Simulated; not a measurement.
# RbCl: electron bands

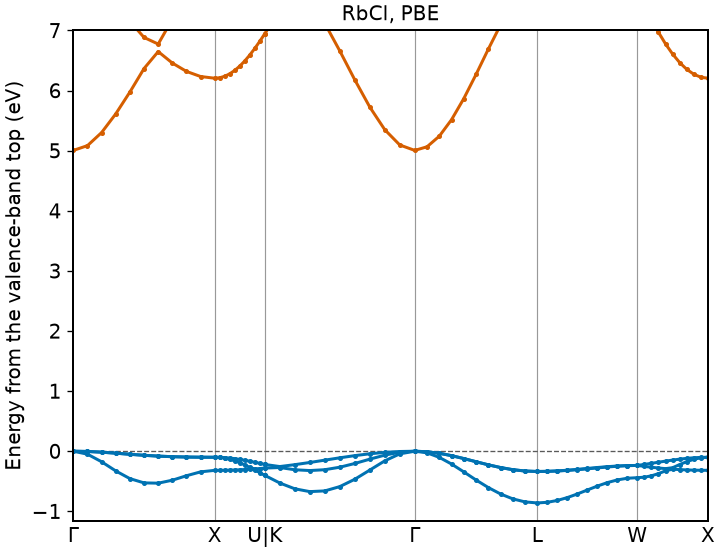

RbCl, cubic, space group Fm3̄m (No. 225); a = 6.579 Å. The plot shows bands computed with PBE (a plane-wave cutoff of 420 eV and 6 × 6 × 6 k-points). Dots are the computed points. Zero is the top of the valence band.

Both band edges lie at Γ on this path. The smallest gap on the path, 5.00 eV, is a vertical one to within 0.01 eV. The uppermost set of filled bands, three in number, spans 0.9 eV on these lines. PBE as a rule gives too small a gap, so the measured one is probably larger.

| point | highest filled (eV) | lowest empty (eV) | difference (eV) |
| --- | --- | --- | --- |
| Γ | 0.00 | 5.00 | 5.00 |
| X | −0.10 | 6.21 | 6.31 |
| U | −0.22 | 6.95 | 7.17 |
| K | −0.22 | 6.95 | 7.17 |
| L | −0.34 | 7.75 | 8.08 |
| W | −0.24 | 7.67 | 7.91 |

Some of these levels lie outside the frame of the plot.

The run (SCF and bands, PBE, RbCl, 2 atoms, k-mesh 6×6×6, cutoff 420 eV) took 1.6 s on 1 × NVIDIA GB200 (shared by up to 2 runs) with 24 threads of Arm Neoverse V2, shared host.
